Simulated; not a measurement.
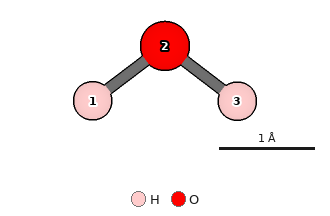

*The structure as given in the input (ball-and-stick view, seen on its broad side; atoms are numbered from 1 in the order of the input).*

Bond lengths as drawn: H–O 0.96 Å.

Single-point calculation of H₂O

The run: single-point calculation of H₂O. Method and program: RKS B2PLYP (frozen core)/def2-TZVPP.

The geometry comes from this level: PBE0-D4/def2-TZVP.

### Log
```
Functional definition: B2PLYP
  name "B2PLYP"
  cite "Grimme, J. Chem. Phys. 124, 034108 (2006) doi:10.1063/1.2148954"
  cite "Becke, Phys. Rev. A 38, 3098 (1988) doi:10.1103/PhysRevA.38.3098"
  cite "Lee, Yang & Parr, Phys. Rev. B 37, 785 (1988) doi:10.1103/PhysRevB.37.785"
  parameter a = 0.53
  parameter c = 0.27
  exchange = (1 - a)*b88_x + a*exact_x
  correlation = (1 - c)*lyp_c + c*(mp2_os + mp2_ss)
361 factors; integrals over basis functions are off by at most 7.6e-4 eV
mean field evaluation 1: about -2074.0671 eV, gradient 4.3e1 eV
mean field evaluation 2: about -2074.0672 eV, gradient 4.3e1 eV
mean field evaluation 4: about -2077.0364 eV, gradient 8.3e-1 eV
mean field evaluation 8: about -2077.0383 eV, gradient 4.7e-3 eV
mean field evaluation 16: about -2077.0383 eV, gradient 8.5e-7 eV
mean field -2077.03827693 eV, -76.3297488101 hartree, gradient 8.5e-7 eV, S^2 0.000000; 0 other end points of the search recorded, 0 dependent functions left out
1 core orbitals not correlated: weight in the atoms' cores, before any rotation towards them, 1.000 or more for the frozen orbitals, at most 0.000 for the correlated occupied ones
reference -2077.03836196 eV, -76.3297519347 hartree; 4, 4 occupied and 54, 54 virtual orbitals, 361 factors
second order -8.41873801 eV of doubles, -0.00000000 eV of singles
Total energy: -2079.31142122 eV, -76.4132853219 hartree
```

This output came from the following input.

### Input file
```yaml
crystal:
  periodic: [false, false, false]
  atoms:
    - {symbol: H, position_ang: [-0.048066, -0.746319, 3.495430]}
    - {symbol: O, position_ang: [-0.241934, 0.068708, 3.027511]}
    - {symbol: H, position_ang: [-0.854896, -0.182308, 2.333204]}
basis:
  gaussian: {orbitals: def2-TZVPP}
hamiltonian: {xc: {name: B2PLYP}}
```

Launched with:
```bash
dft run in.yaml --threads 4 --pin off --events-out ev --progress --plain --max-ram 46080MiB --backend cpu
```

### Key numbers

- outcome: converged
- total energy: −2079.3114 eV
- mean-field energy: −2077.0384 eV
- SCF solution under orbital rotations: stable
- hardware: 4 CPU threads, shared host
- peak memory: 0.81 GiB

The run behind this (3 atoms in its input) needed 0.2 s of wall time on 4 threads of AMD EPYC 7R13. The machine was shared with other jobs. The program was a development build.
